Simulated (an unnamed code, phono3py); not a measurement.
# Scattering channels in AlAs (F-43m), one at a time

The second- and third-order constants of AlAs come from an earlier supercell run; what does phono3py make of them?

What experiment has found for this phase:
- thermal conductivity 98 W/m/K near room temperature (given in “Combining the AFLOW GIBBS and Elastic Libraries to efficiently and robustly screen thermo-mechanical properties of solids”, 2017, arXiv:1611.05714)

Main program and level: phono3py 4.10.0; DFT LDA, scalar-relativistic, plane waves, PAW; PAW set soft_1; phono3py on the unnamed code's force constants.

## 1. Set-up

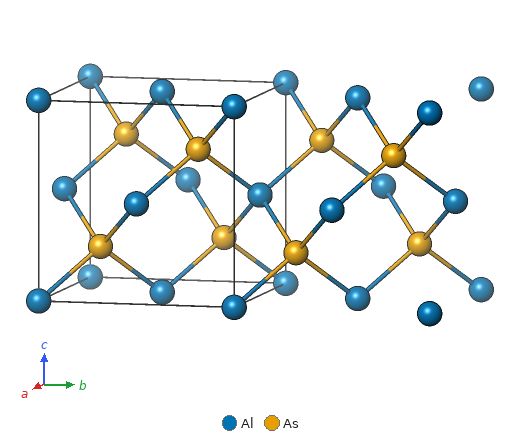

The starting structure, seen slightly off an axis (aluminium blue, arsenic orange). 1×2×1 cells are drawn. This picture shows the conventional cell, with its axes. Bonds to atoms that aren't drawn are left out. Some periodic images of atoms are drawn too.

## 2. Relaxation-time solution

The base run: each mode relaxes on its own with natural isotopes, and rates are split into normal and umklapp parts.

File phono3py.yaml:

```yaml
phono3py:
  version: "4.10.0"
  frequency_unit_conversion_factor: 15.633302
  symmetry_tolerance: 1.00000e-05

physical_unit:
  atomic_mass: "AMU"
  length: "angstrom"

space_group:
  type: "F-43m"
  number: 216
  Hall_symbol: "F -4 2 3"

primitive_matrix:
- [  1.000000000000000,  0.000000000000000,  0.000000000000000 ]
- [  0.000000000000000,  1.000000000000000,  0.000000000000000 ]
- [  0.000000000000000,  0.000000000000000,  1.000000000000000 ]

supercell_matrix:
- [   3,   0,   0 ]
- [   0,   3,   0 ]
- [   0,   0,   3 ]

# [primitive_cell block left out]
unit_cell:
  lattice:
  - [     0.000000000000000,     2.814436708000000,     2.814436708000000 ] # a
  - [     2.814436708000000,     0.000000000000000,     2.814436708000000 ] # b
  - [     2.814436708000000,     2.814436708000000,     0.000000000000000 ] # c
  points:
  - symbol: Al # 1
    coordinates: [  0.000000000000000,  0.000000000000000,  0.000000000000000 ]
    mass: 26.981538
    reduced_to: 1
  - symbol: As # 2
    coordinates: [  0.250000000000000,  0.250000000000000,  0.250000000000000 ]
    mass: 74.921595
    reduced_to: 2

# [supercell block left out]
phonon_supercell_matrix:
- [   6,   0,   0 ]
- [   0,   6,   0 ]
- [   0,   0,   6 ]

# [phonon_primitive_cell block left out]
# [phonon_supercell block left out]
nac:
  born_effective_charge:
  - # 1 (Al)
    - [  2.148050714916756,  0.000000000000000,  0.000000000000000 ]
    - [  0.000000000000000,  2.148050714916756,  0.000000000000000 ]
    - [  0.000000000000000,  0.000000000000000,  2.148050714916756 ]
  - # 2 (As)
    - [ -2.148050714916756,  0.000000000000000,  0.000000000000000 ]
    - [  0.000000000000000, -2.148050714916756,  0.000000000000000 ]
    - [  0.000000000000000,  0.000000000000000, -2.148050714916756 ]
  dielectric_constant:
    - [  9.438149174788510,  0.000000000000000,  0.000000000000000 ]
    - [  0.000000000000000,  9.438149174788506,  0.000000000000000 ]
    - [  0.000000000000000,  0.000000000000000,  9.438149174788510 ]
  unit_conversion_factor: 14.399645
```

Launch:

```
phono3py phono3py.yaml --mesh 19 19 19 --br --isotope --nu --ts 100 150 200 300 400 500 600 800
```

What it wrote:

```text
Rust backend (phonors) using rayon (8 threads).
Running in phono3py.load mode.
Spglib version 2.8.0
----------------------------- General settings -----------------------------
Run mode: conductivity-RTA
HDF5 data compression filter: gzip
Crystal structure was read from "phono3py.yaml".
Supercell (dim): [3 3 3]
Phonon supercell (dim-fc2): [6 6 6]
Primitive matrix:
  [1. 0. 0.]
  [0. 1. 0.]
  [0. 0. 1.]
Spacegroup: F-43m (216)
Use -v option to watch primitive cell, unit cell, and supercell structures.
NAC parameters were read from "phono3py.yaml".
fc3 was read from "fc3.hdf5".
fc2 was read from "fc2.hdf5".
----------------------------- Force constants ------------------------------
Max drift of fc3: 0.00000000 (zzz) 0.00000000 (zzz) 0.00000000 (zzz)
Max drift of fc2: 0.00000000 (yy) 0.00000000 (yy)
--------------------------- Calculation settings ---------------------------
Non-analytical term correction (NAC): True
NAC unit conversion factor:  14.39964
BZ integration: Tetrahedron-method
Temperature:  100.0  150.0  200.0  300.0  400.0 ... 800.0
Cutoff frequency: 0.01
Mesh sampling: [ 19 19 19 ]
Generating grid system ... [ 19 19 19 ]
fc3-r2q-transformation over three atoms: True
--------------------------- Phonon calculations ----------------------------
Use NAC by Gonze et al. (no real space sum in current implementation)
  PRB 50, 13035(R) (1994), PRB 55, 10355 (1997)
  G-cutoff distance: 1.17, Number of G-points: 307, Lambda: 0.37
Running harmonic phonon calculations...
-------------------- Lattice thermal conductivity (RTA) --------------------
Running heat capacity calculations...
Running velocity calculations...
Running isotope scattering calculations with tetrahedron method...
======================= Grid point 0 (1/220) =======================
q-point: ( 0.00  0.00  0.00)
Boundary mean free path (millimeter): 1000.000
Mass variance parameters: 0.00e+00 0.00e+00
Number of triplets: 220
Frequency     group velocity (x, y, z)     |gv|
  -0.000   (   0.000    0.000    0.000)    0.000
  -0.000   (   0.000    0.000    0.000)    0.000
  -0.000   (   0.000    0.000    0.000)    0.000
  10.749   (   0.000    0.000    0.000)    0.000
  10.749   (   0.000    0.000    0.000)    0.000
  10.749   (   0.000    0.000   -0.000)    0.000
======================= Grid point 1 (2/220) =======================
q-point: ( 0.05  0.00  0.00)
Boundary mean free path (millimeter): 1000.000
Mass variance parameters: 0.00e+00 0.00e+00
Number of triplets: 670
Frequency     group velocity (x, y, z)     |gv|
   0.469   ( -16.473   16.473   16.473)   28.531
   0.469   ( -16.473   16.473   16.473)   28.531
   1.026   ( -36.045   36.045   36.045)   62.431
  10.730   (   1.355   -1.355   -1.355)    2.347
  10.730   (   1.355   -1.355   -1.355)    2.347
  11.824   (   0.618   -0.618   -0.618)    1.071
[217 grid points left out]
======================= Grid point 1647 (220/220) =======================
q-point: (-0.26  0.47  0.21)
Boundary mean free path (millimeter): 1000.000
Mass variance parameters: 0.00e+00 0.00e+00
Number of triplets: 1810
Frequency     group velocity (x, y, z)     |gv|
   3.641   (  10.204    4.465   -0.000)   11.138
   3.959   (  -5.456    1.110    0.000)    5.567
   5.819   (   0.378   -2.165    0.000)    2.198
  10.023   (   4.693   -0.372   -0.000)    4.707
  10.117   (  -3.032    5.741   -0.000)    6.492
  10.260   (  -4.224   -8.706    0.000)    9.677
=================== End of collection of collisions ===================
----------- Thermal conductivity (W/m-k) with tetrahedron method -----------
#  T(K)        xx         yy         zz         yz         xz         xy
  100.0     354.899    354.899    354.899     -0.000      0.000      0.000
  150.0     195.849    195.849    195.849     -0.000      0.000      0.000
  200.0     137.336    137.336    137.336     -0.000      0.000      0.000
  300.0      87.467     87.467     87.467     -0.000      0.000      0.000
  400.0      64.620     64.620     64.620     -0.000      0.000      0.000
  500.0      51.350     51.350     51.350     -0.000      0.000      0.000
  600.0      42.639     42.639     42.639     -0.000      0.000      0.000
  800.0      31.867     31.867     31.867     -0.000      0.000      0.000

Thermal conductivity related properties were written into
"kappa-m191919.hdf5".
Summary of calculation was written in "phono3py.yaml".
```

It took 27 s on 8 threads of Arm Neoverse V1, shared host; peak memory 0.23 GiB; 3.1 min of CPU time.

This step gave:

```yaml
kappa_at_300_k: 87.47 W/m/K
kappa_xx_yy_zz_at_300_k: 87.47, 87.47, 87.47 W/m/K
normal_share_of_three_phonon_scattering_at_300_k: 0.403
```

W/m/K. Kappa, by row:

```csv
T (K),xx,yy,zz,yz,xz,xy
100,354.9,354.9,354.9,0,0,0
150,195.8,195.8,195.8,0,0,0
200,137.3,137.3,137.3,0,0,0
300,87.47,87.47,87.47,0,0,0
400,64.62,64.62,64.62,0,0,0
500,51.35,51.35,51.35,0,0,0
600,42.64,42.64,42.64,0,0,0
800,31.87,31.87,31.87,0,0,0
```

The lattice thermal conductivity, xx by temperature:

```csv
temperature (K),"lattice thermal conductivity, xx (W/m/K)"
100,355
150,196
200,137
300,87.5
400,64.6
500,51.4
600,42.6
800,31.9
```

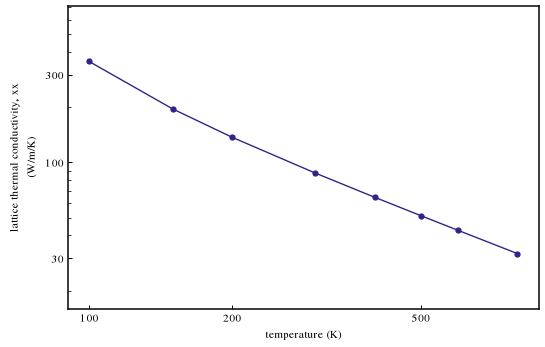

Lattice thermal conductivity, xx, plotted against temperature.

Table of mean scattering rate at 300 K by frequency:

```csv
frequency (THz),normal (1/ps),umklapp (1/ps)
0.25,0.00125,1.0e-4
0.74,0.00295,3.5e-4
1.23,0.00323,4.5e-4
1.73,0.00412,0.00225
2.22,0.00538,0.0082
2.72,0.00702,0.0174
3.21,0.0078,0.0176
3.70,0.00721,0.0133
4.20,0.0174,0.0267
4.69,0.0589,0.0452
5.19,0.0719,0.0859
5.68,0.0532,0.129
6.17,0.063,0.15
6.67,-,-
7.16,-,-
7.66,-,-
8.15,-,-
8.64,-,-
9.14,-,-
9.63,-,-
10.13,0.0211,0.0281
10.62,0.0269,0.0206
11.11,0.0387,0.086
11.61,0.0905,0.177
```

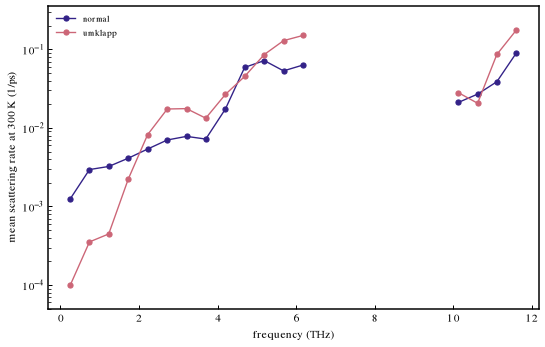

Mean scattering rate at 300 K against frequency.

The base value at 300 K is 87.5 W/(m K).

The lattice thermal conductivity, xx is 87.5 W/m/K at 300 K, going as T^-1.1 above 200 K.

## 3. Two programs, one set of constants

This step: DFT LDA, scalar-relativistic, plane waves, PAW; PAW set soft_1 (unnamed code).

The unnamed code's figure includes its coherence part. Comparison, by row:

```csv
T (K),unnamed-code RTA (W/m/K),phono3py RTA (W/m/K),difference (%)
100,357.5,354.9,-0.73
150,197.3,195.8,-0.76
200,138.3,137.3,-0.72
300,88.13,87.47,-0.75
400,65.13,64.62,-0.78
500,51.78,51.35,-0.83
600,43.01,42.64,-0.86
800,32.16,31.87,-0.9
```

## 4. Without isotopes, third order supercell 3×3×3, supercell 6×6×6

Leaving out the isotope term shows how much the natural mass disorder scatters.

This step: DFT LDA, scalar-relativistic, plane waves, PAW; PAW set soft_1; phono3py on the unnamed code's force constants (phono3py 4.10.0).

phono3py.yaml is that of step 2.

Launch:

```
phono3py phono3py.yaml --mesh 19 19 19 --br --ts 100 150 200 300 400 500 600 800
```

What it wrote:

```text
[banner, memory and clock lines left out]
Rust backend (phonors) using rayon (8 threads).
Running in phono3py.load mode.
Spglib version 2.8.0
----------------------------- General settings -----------------------------
Run mode: conductivity-RTA
HDF5 data compression filter: gzip
Crystal structure was read from "phono3py.yaml".
Supercell (dim): [3 3 3]
Phonon supercell (dim-fc2): [6 6 6]
Primitive matrix:
  [1. 0. 0.]
  [0. 1. 0.]
  [0. 0. 1.]
Spacegroup: F-43m (216)
Use -v option to watch primitive cell, unit cell, and supercell structures.
NAC parameters were read from "phono3py.yaml".
fc3 was read from "fc3.hdf5".
fc2 was read from "fc2.hdf5".
----------------------------- Force constants ------------------------------
Max drift of fc3: 0.00000000 (zzz) 0.00000000 (zzz) 0.00000000 (zzz)
Max drift of fc2: 0.00000000 (yy) 0.00000000 (yy)
--------------------------- Calculation settings ---------------------------
Non-analytical term correction (NAC): True
NAC unit conversion factor:  14.39964
BZ integration: Tetrahedron-method
Temperature:  100.0  150.0  200.0  300.0  400.0 ... 800.0
Cutoff frequency: 0.01
Mesh sampling: [ 19 19 19 ]
Generating grid system ... [ 19 19 19 ]
fc3-r2q-transformation over three atoms: True
--------------------------- Phonon calculations ----------------------------
  PRB 50, 13035(R) (1994), PRB 55, 10355 (1997)
  G-cutoff distance: 1.17, Number of G-points: 307, Lambda: 0.37
Running harmonic phonon calculations...
-------------------- Lattice thermal conductivity (RTA) --------------------
Running heat capacity calculations...
Running velocity calculations...
======================= Grid point 0 (1/220) =======================
q-point: ( 0.00  0.00  0.00)
Boundary mean free path (millimeter): 1000.000
Number of triplets: 220
Frequency     group velocity (x, y, z)     |gv|
  -0.000   (   0.000    0.000    0.000)    0.000
  -0.000   (   0.000    0.000    0.000)    0.000
  -0.000   (   0.000    0.000    0.000)    0.000
  10.749   (   0.000    0.000    0.000)    0.000
  10.749   (   0.000    0.000    0.000)    0.000
  10.749   (   0.000    0.000   -0.000)    0.000
======================= Grid point 1 (2/220) =======================
q-point: ( 0.05  0.00  0.00)
Boundary mean free path (millimeter): 1000.000
Number of triplets: 670
Frequency     group velocity (x, y, z)     |gv|
   0.469   ( -16.473   16.473   16.473)   28.531
   0.469   ( -16.473   16.473   16.473)   28.531
   1.026   ( -36.045   36.045   36.045)   62.431
  10.730   (   1.355   -1.355   -1.355)    2.347
  10.730   (   1.355   -1.355   -1.355)    2.347
  11.824   (   0.618   -0.618   -0.618)    1.071
[217 grid points left out]
======================= Grid point 1647 (220/220) =======================
q-point: (-0.26  0.47  0.21)
Boundary mean free path (millimeter): 1000.000
Number of triplets: 1810
Frequency     group velocity (x, y, z)     |gv|
   3.641   (  10.204    4.465   -0.000)   11.138
   3.959   (  -5.456    1.110    0.000)    5.567
   5.819   (   0.378   -2.165    0.000)    2.198
  10.023   (   4.693   -0.372   -0.000)    4.707
  10.117   (  -3.032    5.741   -0.000)    6.492
  10.260   (  -4.224   -8.706    0.000)    9.677
=================== End of collection of collisions ===================
----------- Thermal conductivity (W/m-k) with tetrahedron method -----------
#  T(K)        xx         yy         zz         yz         xz         xy
  100.0     354.899    354.899    354.899     -0.000      0.000      0.000
  150.0     195.849    195.849    195.849     -0.000      0.000      0.000
  200.0     137.336    137.336    137.336     -0.000      0.000      0.000
  300.0      87.467     87.467     87.467     -0.000      0.000      0.000
  400.0      64.620     64.620     64.620     -0.000      0.000      0.000
  500.0      51.350     51.350     51.350     -0.000      0.000      0.000
  600.0      42.639     42.639     42.639     -0.000      0.000      0.000
  800.0      31.867     31.867     31.867     -0.000      0.000      0.000

Thermal conductivity related properties were written into
"kappa-m191919.hdf5".
Summary of calculation was written in "phono3py.yaml".
```

Run time: 23 s. Hardware: 8 threads; peak memory 0.23 GiB.

W/m/K. Kappa, by row:

```csv
T (K),xx,yy,zz,yz,xz,xy
100,354.9,354.9,354.9,0,0,0
150,195.8,195.8,195.8,0,0,0
200,137.3,137.3,137.3,0,0,0
300,87.47,87.47,87.47,0,0,0
400,64.62,64.62,64.62,0,0,0
500,51.35,51.35,51.35,0,0,0
600,42.64,42.64,42.64,0,0,0
800,31.87,31.87,31.87,0,0,0
```

Nothing changes, since the natural mass variance of these elements is zero or negligible.

## 5. Another q-mesh, third order supercell 3×3×3, supercell 6×6×6

The q-mesh of the transport sums changes, with the same scattering terms.

phono3py.yaml is that of step 4.

Launch:

```
phono3py phono3py.yaml --mesh 5 5 5 --br --isotope --ts 100 300 600
```

What it wrote:

```text
[banner, memory and clock lines left out]
Rust backend (phonors) using rayon (8 threads).
Running in phono3py.load mode.
Spglib version 2.8.0
----------------------------- General settings -----------------------------
Run mode: conductivity-RTA
HDF5 data compression filter: gzip
Crystal structure was read from "phono3py.yaml".
Supercell (dim): [3 3 3]
Phonon supercell (dim-fc2): [6 6 6]
Primitive matrix:
  [1. 0. 0.]
  [0. 1. 0.]
  [0. 0. 1.]
Spacegroup: F-43m (216)
Use -v option to watch primitive cell, unit cell, and supercell structures.
NAC parameters were read from "phono3py.yaml".
fc3 was read from "fc3.hdf5".
fc2 was read from "fc2.hdf5".
----------------------------- Force constants ------------------------------
Max drift of fc3: 0.00000000 (zzz) 0.00000000 (zzz) 0.00000000 (zzz)
Max drift of fc2: 0.00000000 (yy) 0.00000000 (yy)
--------------------------- Calculation settings ---------------------------
Non-analytical term correction (NAC): True
NAC unit conversion factor:  14.39964
BZ integration: Tetrahedron-method
Temperature:  100.0  300.0  600.0
Cutoff frequency: 0.01
Mesh sampling: [ 5 5 5 ]
Generating grid system ... [ 5 5 5 ]
fc3-r2q-transformation over three atoms: True
--------------------------- Phonon calculations ----------------------------
  PRB 50, 13035(R) (1994), PRB 55, 10355 (1997)
  G-cutoff distance: 1.17, Number of G-points: 307, Lambda: 0.37
Running harmonic phonon calculations...
-------------------- Lattice thermal conductivity (RTA) --------------------
Running heat capacity calculations...
Running velocity calculations...
Running isotope scattering calculations with tetrahedron method...
======================= Grid point 0 (1/10) =======================
q-point: ( 0.00  0.00  0.00)
Boundary mean free path (millimeter): 1000.000
Mass variance parameters: 0.00e+00 0.00e+00
Number of triplets: 10
Frequency     group velocity (x, y, z)     |gv|
  -0.000   (   0.000    0.000    0.000)    0.000
  -0.000   (   0.000    0.000    0.000)    0.000
  -0.000   (   0.000    0.000    0.000)    0.000
  10.749   (   0.000    0.000    0.000)    0.000
  10.749   (   0.000    0.000    0.000)    0.000
  10.749   (   0.000    0.000   -0.000)    0.000
======================= Grid point 1 (2/10) =======================
q-point: ( 0.20  0.00  0.00)
Boundary mean free path (millimeter): 1000.000
Mass variance parameters: 0.00e+00 0.00e+00
Number of triplets: 19
Frequency     group velocity (x, y, z)     |gv|
   1.569   ( -10.105   10.105   10.105)   17.503
   1.569   ( -10.105   10.105   10.105)   17.503
   3.611   ( -29.405   29.405   29.405)   50.932
  10.544   (   2.433   -2.433   -2.433)    4.214
  10.544   (   2.433   -2.433   -2.433)    4.214
  11.646   (   4.182   -4.182   -4.182)    7.244
[7 grid points left out]
======================= Grid point 40 (10/10) =======================
q-point: ( 0.60  0.40  0.20)
Boundary mean free path (millimeter): 1000.000
Mass variance parameters: 0.00e+00 0.00e+00
Number of triplets: 39
Frequency     group velocity (x, y, z)     |gv|
   3.371   (  -0.000    0.910   12.106)   12.140
   3.843   (  -0.000   14.291    2.012)   14.432
   5.716   (   0.000   -0.366    8.690)    8.697
   9.955   (  -0.000   -0.202   -0.801)    0.826
  10.247   (  -0.000    5.911   -3.956)    7.112
  10.466   (   0.000  -16.963   -4.629)   17.583
=================== End of collection of collisions ===================
----------- Thermal conductivity (W/m-k) with tetrahedron method -----------
#  T(K)        xx         yy         zz         yz         xz         xy
  100.0     260.783    260.783    260.783     -0.000     -0.000      0.000
  300.0      94.410     94.410     94.410     -0.000     -0.000      0.000
  600.0      47.819     47.819     47.819     -0.000     -0.000      0.000

Thermal conductivity related properties were written into
"kappa-m555.hdf5".
Summary of calculation was written in "phono3py.yaml".
```

The job ended after 2.1 s (8 threads; peak memory 0.23 GiB; 2.2 s of CPU time).

Numbers from this step:

```
κ at 300 K            : 94.41 W/m/K
κ xx, yy, zz at 300 K : 94.41, 94.41, 94.41 W/m/K
```

W/m/K. Kappa, by row:

```csv
T (K),xx,yy,zz,yz,xz,xy
100,260.8,260.8,260.8,0,0,0
300,94.41,94.41,94.41,0,0,0
600,47.82,47.82,47.82,0,0,0
```

κ at 300 K goes from 87.5 in the base run to 94.4 W/(m K).

## 6. Another q-mesh, third order supercell 3×3×3, supercell 6×6×6 (run 2)

The q-mesh of the transport sums changes, with the same scattering terms.

phono3py.yaml is that of step 5.

Launch:

```
phono3py phono3py.yaml --mesh 7 7 7 --br --isotope --ts 100 300 600
```

What it wrote:

```text
[banner, memory and clock lines left out]
Rust backend (phonors) using rayon (8 threads).
Running in phono3py.load mode.
Spglib version 2.8.0
----------------------------- General settings -----------------------------
Run mode: conductivity-RTA
HDF5 data compression filter: gzip
Crystal structure was read from "phono3py.yaml".
Supercell (dim): [3 3 3]
Phonon supercell (dim-fc2): [6 6 6]
Primitive matrix:
  [1. 0. 0.]
  [0. 1. 0.]
  [0. 0. 1.]
Spacegroup: F-43m (216)
Use -v option to watch primitive cell, unit cell, and supercell structures.
[...]
10.089   (  -0.456    5.676   -0.000)    5.694
  10.456   (  -7.780  -11.891    0.000)   14.210
=================== End of collection of collisions ===================
----------- Thermal conductivity (W/m-k) with tetrahedron method -----------
#  T(K)        xx         yy         zz         yz         xz         xy
  100.0     250.852    250.852    250.852     -0.000     -0.000      0.000
  300.0      74.367     74.367     74.367     -0.000     -0.000      0.000
  600.0      36.907     36.907     36.907     -0.000     -0.000      0.000

Thermal conductivity related properties were written into
"kappa-m777.hdf5".
Summary of calculation was written in "phono3py.yaml".
```

It took 2.2 s on 8 threads; peak memory 0.23 GiB; 2.8 s of CPU time.

κ at 300 K goes from 87.5 in the base run to 74.4 W/(m K).

(Part 1 of 4 ends here.)

[Logs are printed without paths, hosts, clocks, repeated set-up lines and the standing remarks that a program may print on its own settings, such as how far it seeks lower states.]

[Hosts, paths, dates, database ids (printed as entryN), source tags and the programs' standing remarks are cut or masked in the printed files.]

[A step with changed settings may run another functional than the one named; its input shows which.]
